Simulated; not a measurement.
# Dielectric function and optical constants of CdI2

Aim: the dielectric function of CdI2, and the optical constants that follow from it. The cell comes from an older database entry, whose edges can differ from later determinations, mostly by under a per cent.

Main program and level: unnamed code; DFT, PBEsol, plane-wave PAW, default files, scalar-relativistic, independent-particle optical response without local fields.

## (1) The starting structure

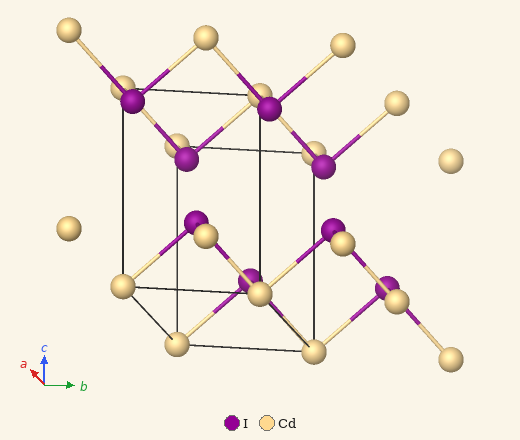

Start, viewed from a free direction; iodine purple, cadmium orange. 2×2×1 cells are drawn. Bonds to atoms that aren't drawn are left out. Some periodic images of atoms are drawn too.

As a file:

```cif
data_structure
_symmetry_space_group_name_H-M 'P-3m1'
_symmetry_Int_Tables_number 164
_cell_length_a 4.2440
_cell_length_b 4.2440
_cell_length_c 6.8590
_cell_angle_alpha 90.000
_cell_angle_beta 90.000
_cell_angle_gamma 120.000
_cell_volume 106.99
loop_
_atom_site_label
_atom_site_type_symbol
_atom_site_symmetry_multiplicity
_atom_site_Wyckoff_symbol
_atom_site_fract_x
_atom_site_fract_y
_atom_site_fract_z
_atom_site_occupancy
I1 I 2 d 0.66667 0.33333 0.75080 1
Cd1 Cd 1 a 0.00000 0.00000 0.00000 1
```

## (2) Ground state and bands

First the ground state: is it a metal or has it a gap?

This step: DFT, PBEsol, plane-wave PAW, default files, scalar-relativistic, ground state.

input.yaml

```yaml
crystal:
  lattice:
    - [4.244, 0.0, 0.0]
    - [-2.122, 3.6754118137, 0.0]
    - [0.0, 0.0, 6.859]
  atoms:
    - { symbol: I, position: [0.6666666667, 0.3333333333, 0.7508] }
    - { symbol: I, position: [0.3333333333, 0.6666666667, 0.2492] }
    - { symbol: Cd, position: [0.0, 0.0, 0.0] }
kpoints:
  mp_grid: { grid: [7, 7, 4] }
  band_path:
    path:
      - [[0.0, 0.0, 0.0], [0.5, 0.0, 0.0], [0.33333333, 0.33333333, 0.0], [0.0, 0.0, 0.0], [0.0, 0.0, 0.5], [0.5, 0.0, 0.5], [0.33333333, 0.33333333, 0.5], [0.0, 0.0, 0.5]]
      - [[0.5, 0.0, 0.5], [0.5, 0.0, 0.0]]
      - [[0.33333333, 0.33333333, 0.0], [0.33333333, 0.33333333, 0.5]]
    npoints: 5
scf:
  occupations: { method: fermi_dirac, width: 0.05 }
  n_extra_bands: 7
hamiltonian:
  xc: pbesol
  pseudopotentials: { kind: paw }
output:
  forces: true
  stress: true
  populations: true
  write_bands: true
```

Run with:

```sh
$ dft run input.yaml --threads 4 --pin off --max-ram 8192MiB --backend cpu --events-out ev --progress --plain --runs-dir out
```

Numbers of over 12 decimals in the logs are rounded to 6 here.

Output:

```text
scf.n_extra_bands = 7 over 27 filled bands (N_el = 54.0): the run solves 34 bands
Engine: dft, x86_64-unknown-linux-gnu
Pseudopotentials: kind: paw
Pseudopotential: I, paw, valence charge 17, recommended cutoff 420 eV (normal), I.paw
Pseudopotential: Cd, paw, valence charge 20, recommended cutoff 420 eV (normal), Cd.paw
Functional definition: PBEsol
  exchange = pbesol_x
  correlation = pbesol_c
Crystal: 3 atoms, lattice volume = 106.990 Å³
Basis set: ecut = 420 eV, 2081 PW (Γ), exchange–correlation on 60×60×96 points (8 copies of the dense FFT grid, shifted against one another)
Bands: 34, of which v1, the nominal top of the filled ones, is band 27 counted from 1 (26 counted from 0)
Symmetry: 12 space group operations
Space group: P-3m1 (ITA 164), of the structure as read, at distance tolerance 4.7e-5 Å
k-points: 28 of 196
Non-local potential: I, projectors of the file, l = 0: 2, l = 1: 2, l = 2: 2, l = 3: 2
Non-local potential: Cd, projectors of the file, l = 0: 3, l = 1: 2, l = 2: 2, l = 3: 1
PAW form: soft (Blöchl's): semilocal exchange-correlation on the pseudo side does not see the compensation charge
PAW frozen core: I, regenerated for the run's functional, and the local potential with it (the file was generated under x = pbe(κ = 0.804, μ = 0.219515), c = pbe(β = 0.066725))
PAW frozen core: Cd, regenerated for the run's functional, and the local potential with it (the file was generated under x = pbe(κ = 0.804, μ = 0.219515), c = pbe(β = 0.066725))
PAW one-centre angular grid: I, 590 points (default); XC on 64 Gauss nodes
PAW one-centre angular grid: Cd, 590 points (default); XC on 64 Gauss nodes
Initial density: superposition of atomic densities (neutral atoms: chi_scale 0, normalization atom), corrected by the library's trained network
Initial wavefunctions: pseudopotential atomic-orbital guess
Functional: x = pbesol(κ = 0.804, μ = 0.123457), c = pbesol(β = 0.046)
SCF iter   1: F=—  HF=-23050.327347 eV  |F-HF|=—  |Δ(HF+E_count)|=         —  Δρ=3.15e-3  dr2=1.05e-2  ethr=1.77e-3  ⟨swp⟩=7.7  Hψ=4497  notcnv=0  defer=17
preconditioner: auto → Resta (q_TF=auto, 2.434 Å⁻¹)  ε∞=3.4  [insulator: Δε(μ)=2.321 eV  Ē_g=11.915 eV  σ=0.050 eV  W_gap=1.00  n_scr=22 (ndim 8)  ℏωp=18.3 eV  f_vac=0.132  D(μ)=0.00/eV (n_scr^D=0)  ε∞_Penn≈3.4]
SCF iter   2: F=—  HF=-23050.324222 eV  |F-HF|=—  |Δ(HF+E_count)|=   3.12e-3  Δρ=1.29e-3  dr2=2.44e-3  ethr=1.95e-5  ⟨swp⟩=2.4  Hψ=1847  notcnv=0  defer=36
SCF iter   3: F=—  HF=-23050.323953 eV  |F-HF|=—  |Δ(HF+E_count)|=   2.69e-4  Δρ=3.64e-4  dr2=1.49e-4  ethr=4.53e-6  ⟨swp⟩=2.0  Hψ=1211  notcnv=0  defer=36
SCF iter   4: F=—  HF=-23050.323974 eV  |F-HF|=—  |Δ(HF+E_count)|=   2.06e-5  Δρ=1.54e-4  dr2=2.08e-5  ethr=2.76e-7  ⟨swp⟩=2.0  Hψ=1203  notcnv=0  defer=36
SCF iter   5: F=—  HF=-23050.323989 eV  |F-HF|=—  |Δ(HF+E_count)|=   1.55e-5  Δρ=3.17e-5  dr2=1.46e-6  ethr=3.85e-8  ⟨swp⟩=2.0  Hψ=1213  notcnv=0  defer=36
SCF iter   6: F=—  HF=-23050.323991 eV  |F-HF|=—  |Δ(HF+E_count)|=   1.30e-6  Δρ=9.25e-6  dr2=1.05e-7  ethr=2.70e-9  ⟨swp⟩=2.0  Hψ=1262  notcnv=0  defer=36
SCF iter   7: F=-23050.323991 eV  HF=-23050.323991 eV  |F-HF|=1.07e-9  |Δ(HF+E_count)|=   1.31e-7  Δρ=1.96e-6  dr2=7.11e-9  ethr=1.85e-10  ⟨swp⟩=11.1  Hψ=4443  notcnv=0
SCF 1 converged in 7 iterations: F = -23050.323991 eV  dr2 = 7.11e-9
  greatest PAW one-centre occupation: 1.000 electrons in one spin orbital (limit 2), on the Cd atom at site 2 (counted from 0), in its partial waves of l = 0
NSCF: frozen V_eff on 48 k-points
SCF converged after 7 iterations
Free energy (F): -23050.323991 eV
Harris-Foulkes:  -23050.323991 eV  (|F-HF|=1.07e-9)
Internal energy: -23050.323991 eV  (E = F + TS)
E sigma→0 (E₀):  -23050.323991 eV
Fermi energy:    7.311559 eV
--- Per-component energies (eV) ---
  E_band       = -1261.864100
  E_kinetic    = 882.512364
  E_local      = -8381.766614  (includes V_loc(G=0)·N_el)
  E_nonlocal   = -140.345117
  E_hartree    = 4114.349231
  E_xc         = -428.636775
  E_vxc        = -476.339697  (∫ρ·V_xc dr)
  E_paw        = -13487.619772  (= ΣΔE_a)
  E_vpaw       = -1374.626862  (= ΣTr[D̂ρ^β])
  E_aug_tail   = 0.000072  (compensation charges beyond the density's cutoff)
  E_ewald      = -5609.983623
  E_core_change = 1.166244  (= ΣΔE_core)
  E_smearing   = -0.000000  (= −TS)
  E_closure    = -0.000000  (closes the sum)
  Σ components = -23050.323991   (vs F -23050.323991, Δ=0.00e0)
--- Forces (eV/Å), atoms counted from 1 ---
  atom   1  I     -0.00000000    -0.00000000     0.09514917
  atom   2  I      0.00000000     0.00000000    -0.09514917
  atom   3  Cd     0.00000000    -0.00000000     0.00000000
  max |Σ_I F_I| component: 4.63e-18 eV/Å
--- Stress (GPa, compression-positive) ---
       -0.461195       0.000000      -0.000000
        0.000000      -0.461195       0.000000
       -0.000000       0.000000      -0.281285
  P = ⅓ Tr σ = -0.4012 GPa (-4.012 kbar)
--- Band table (eV; the first three rows and the last of 28) ---
  k-point 0: bands = [... 23 lower, 5.8046, 5.9646, 5.9646, 5.9815, 8.4954, 10.4465, 12.3924, 12.3924, ... 3 higher]
  k-point 1: bands = [... 23 lower, 5.7280, 5.7280, 6.0533, 6.0533, 9.1213, 10.4818, 12.2846, 12.2846, ... 3 higher]
  k-point 2: bands = [... 23 lower, 5.6805, 5.6805, 6.1129, 6.1129, 9.6639, 10.4866, 12.1860, 12.1860, ... 3 higher]
  k-point 27: bands = [... 23 lower, 3.5851, 4.0438, 5.7692, 5.8588, 9.4564, 11.5076, 11.7600, 13.2112, ... 3 higher]
--- Löwdin populations: 3 sites ---
  site symbol       q [e]
     0      I     17.4590
     1      I     17.4590
     2     Cd     18.8312
  spilling = 0.004645 (of n_electrons = 54.000000)
```

Wall time 5.9 s (4 threads of Intel Xeon at 2.50GHz (Skylake/Cascade Lake), shared host); peak memory 0.48 GiB; 19 s of CPU time.

The column dr2 measures how far the density is from self-consistency, as an energy; F and HF (Harris–Foulkes) agree once it is small.

Numbers from this step:

- free energy: -23050.3240 eV
- Fermi energy: 7.312 eV
- gap by band count: 2.341 eV
- electrons: 54
- symmetry operations: 12
- pressure: -0.4012 GPa
- gap on the k-mesh: 2.341 eV
- volume: 107.0 Å³
- gap on the path: 2.317 eV
- least direct gap on the path: 2.514 eV

There is a gap, 2.32 eV on the path, so no carriers' term is needed. The cell is left with a pressure of -0.4 GPa and forces up to 0.10 eV/Å, as it stands unrelaxed at this level.

The electronic bands at the labelled points (eV, zero at the Fermi level; v1 is the highest filled band, c1 the lowest empty one):

```
    point     v4     v3     v2     v1    c1    c2    c3    c4
        Γ  -1.51  -1.35  -1.35  -1.33  1.18  3.13  5.08  5.08
        M  -3.21  -2.74  -1.91  -1.32  1.42  3.70  4.64  5.27
        K  -3.40  -3.15  -2.30  -2.30  1.45  5.77  5.77  6.13
        Γ  -1.51  -1.35  -1.35  -1.33  1.18  3.13  5.08  5.08
        A  -1.63  -1.63  -1.20  -1.20  2.35  3.17  4.87  4.87
        L  -2.53  -2.43  -1.69  -1.64  1.12  3.63  4.55  5.35
        H  -3.89  -3.52  -1.46  -1.46  2.24  4.25  4.25  5.81
        A  -1.63  -1.63  -1.20  -1.20  2.35  3.17  4.87  4.87
jump to L  -2.53  -2.43  -1.69  -1.64  1.12  3.63  4.55  5.35
        M  -3.21  -2.74  -1.91  -1.32  1.42  3.70  4.64  5.27
jump to K  -3.40  -3.15  -2.30  -2.30  1.45  5.77  5.77  6.13
        H  -3.89  -3.52  -1.46  -1.46  2.24  4.25  4.25  5.81
```

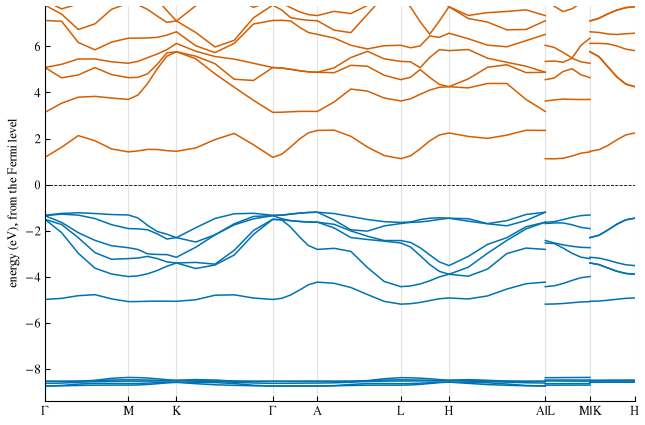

Electronic bands along the path; lines of filled and empty bands in two colours.

## (3) Spectrum

The spectrum is a sum over vertical transitions between filled and empty bands at the fixed density, so many empty bands are needed.

This step: DFT, PBEsol, plane-wave PAW, default files, scalar-relativistic, independent-particle optical response without local fields.

input.yaml, the sections that differ from step 2:

```yaml
kpoints:
  mp_grid: { grid: [7, 7, 4] }
scf:
  occupations: { method: fixed }
output:
  optics:
    e_range: [0, 14]
    de: 0.05
    sigma: 0.1
    nscf_kmesh: { grid: [6, 6, 4] }
    bands: { spectra_wanted_up_to: 14 }
# crystal, hamiltonian: as in step 2
```

Output:

```text
[...]
Crystal: 3 atoms, lattice volume = 106.990 Å³
Basis set: ecut = 420 eV, 2081 PW (Γ)
Bands: 33, of which v1, the nominal top of the filled ones, is band 27 counted from 1 (26 counted from 0)
Symmetry: 12 space group operations
[...]
k-points: 28 of 196
[...]
SCF iter   1: F=—  HF=-23050.327343 eV  |F-HF|=—  |Δ(HF+E_count)|=         —  Δρ=3.15e-3  dr2=1.06e-2  ethr=1.77e-3  ⟨swp⟩=5.1  Hψ=3270  notcnv=0  defer=98
[...]
SCF iter  10: F=-23050.323995 eV  HF=-23050.323995 eV  |F-HF|=3.64e-12  |Δ(HF+E_count)|=  2.18e-11  Δρ=3.06e-8  dr2=1.65e-12  ethr=1.00e-12  ⟨swp⟩=11.2  Hψ=4197  notcnv=0
SCF 1 converged in 10 iterations: F = -23050.323995 eV  dr2 = 1.65e-12
[...]
NSCF: frozen V_eff on 24 k-points
output.optics: what the bands over the 59 summed would add to eps1, eps2 and the energy-loss function is held between a lower and an upper bound (7 Lanczos steps). eps1, eps2 and their loss function (loss_summed_bands) are given on every row as the summed bands alone make them. Along an axis, on a row where the two bounds hold the loss function to about 1 % of the greater of itself and 0.5 % of |1/eps|, its cell (loss_completed) is given, with the completed eps1 and eps2 that it is formed of (a cell that is left empty reads nan in the table and null in the record). The two bounds hold it so along every axis on all 281 rows up to 14.000 eV. [rest of the remark cut]
SCF converged after 10 iterations
Free energy (F): -23050.323995 eV
[...]
Internal energy: -23050.323995 eV  (E = F + TS)
E sigma→0 (E₀):  -23050.323995 eV
Fermi energy:    6.125663 eV
[...]
--- Band table (eV; the first three rows and the last of 28) ---
  k-point 0: bands = [... 23 lower, 5.8046, 5.9646, 5.9646, 5.9816, 8.4954, 10.4465, 12.3924, 12.3924, ... 2 higher]
  k-point 1: bands = [... 23 lower, 5.7280, 5.7280, 6.0533, 6.0533, 9.1213, 10.4818, 12.2846, 12.2846, ... 2 higher]
  k-point 2: bands = [... 23 lower, 5.6805, 5.6805, 6.1130, 6.1130, 9.6639, 10.4866, 12.1860, 12.1860, ... 2 higher]
  k-point 27: bands = [... 23 lower, 3.5851, 4.0438, 5.7692, 5.8588, 9.4563, 11.5076, 11.7600, 13.2112, ... 2 higher]
```

Wall time 85 s (4 threads); peak memory 1.1 GiB.

Read-outs, printed or worked out from the files:

```
electronic dielectric constant ε∞, mean over x, y and z (by symmetry where fewer were run)                                                          : 6.215
absorption onset, first axis (α over 10⁴ cm⁻¹, or the direct gap if that lies higher)                                                               : 2.579 eV
main peak of Im epsilon, first axis                                                                                                                 : 5.158 eV
photocurrent from vertical transitions in a film 500 nm thick on a perfect mirror (two passes), AM1.5G, no front reflection, all carriers collected : 5.404 mA/cm²
least direct gap on the mesh                                                                                                                        : 2.514 eV
bands summed                                                                                                                                        : 59
spectra valid up to                                                                                                                                 : 21.48 eV
program's estimate of the k-sum error in Im epsilon                                                                                                 : 0.11 %
electrons in the f-sum                                                                                                                              : 24.67
```

The Im ε has structure finer than the step of the table below, so its rows give means over 0.5 eV, whole bins alone (the curve runs from 0 to 14 eV). Peaks (eV: height): E ∥ x or y 3.90: 10.4, 5.15: 10.8, 6.40: 7.44, 7.95: 6.40; E ∥ z 3.40: 5.73, 4.50: 5.23, 5.60: 12.2, 6.70: 9.66, 8.20: 4.94.

Im ε against photon energy; means over each step:

```
photon energy (eV)  E ∥ x or y  E ∥ z
               2.0           0      0
               2.5       0.244  0.419
               3.0        1.91   3.97
               3.5        5.04   5.49
               4.0        9.33   4.20
               4.5        6.99   4.64
               5.0        8.05   4.57
               5.5        9.73   11.3
               6.0        6.25   8.72
               6.5        6.82   7.97
               7.0        5.20   7.65
               7.5        5.17   4.07
               8.0        5.61   4.53
               8.5        3.41   4.08
               9.0        2.82   3.14
               9.5        2.71   2.38
              10.0        2.03   1.97
              10.5        1.65   1.68
              11.0        1.36   1.55
              11.5        1.18   1.25
              12.0        1.08  0.951
              12.5        1.12   1.14
              13.0        1.01   1.02
              13.5        1.01   1.03
```

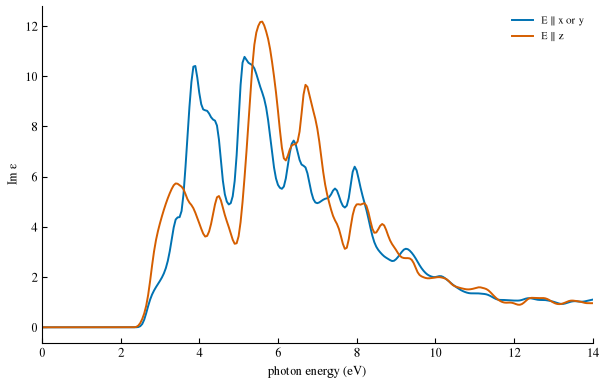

Im ε, plotted against photon energy.

Table of Re ε by photon energy:

```
photon energy (eV)  E ∥ x or y    E ∥ z
                 0        6.28     6.09
                 1        6.50     6.31
                 2        7.41     7.27
                 3        10.1     9.74
                 4        6.46     5.55
                 5        8.35     8.60
                 6       0.341   -0.174
                 7     -0.0754    -2.35
                 8       -1.32   -0.285
                 9      -0.904    -1.75
                10       -1.06   -0.955
                11      -0.669   -0.598
                12      -0.261   -0.352
                13      -0.167   -0.217
                14     -0.0559  -0.0682
```

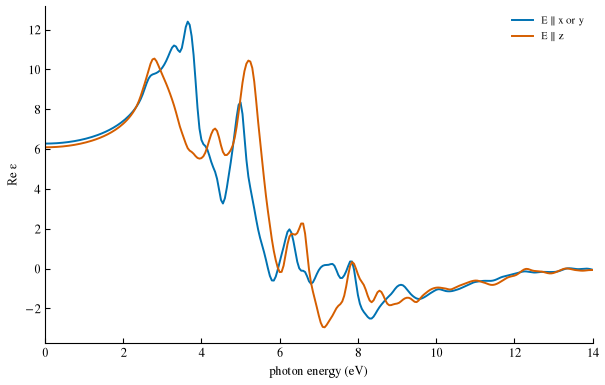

Re ε against photon energy.

[end of part 1 of 2]

[Logs are printed without paths, hosts, clocks, repeated set-up lines and the standing remarks that a program may print on its own settings, such as how far it seeks lower states.]

[Hosts, paths, dates, database ids (printed as entryN), source tags and the programs' standing remarks are cut or masked in the printed files.]
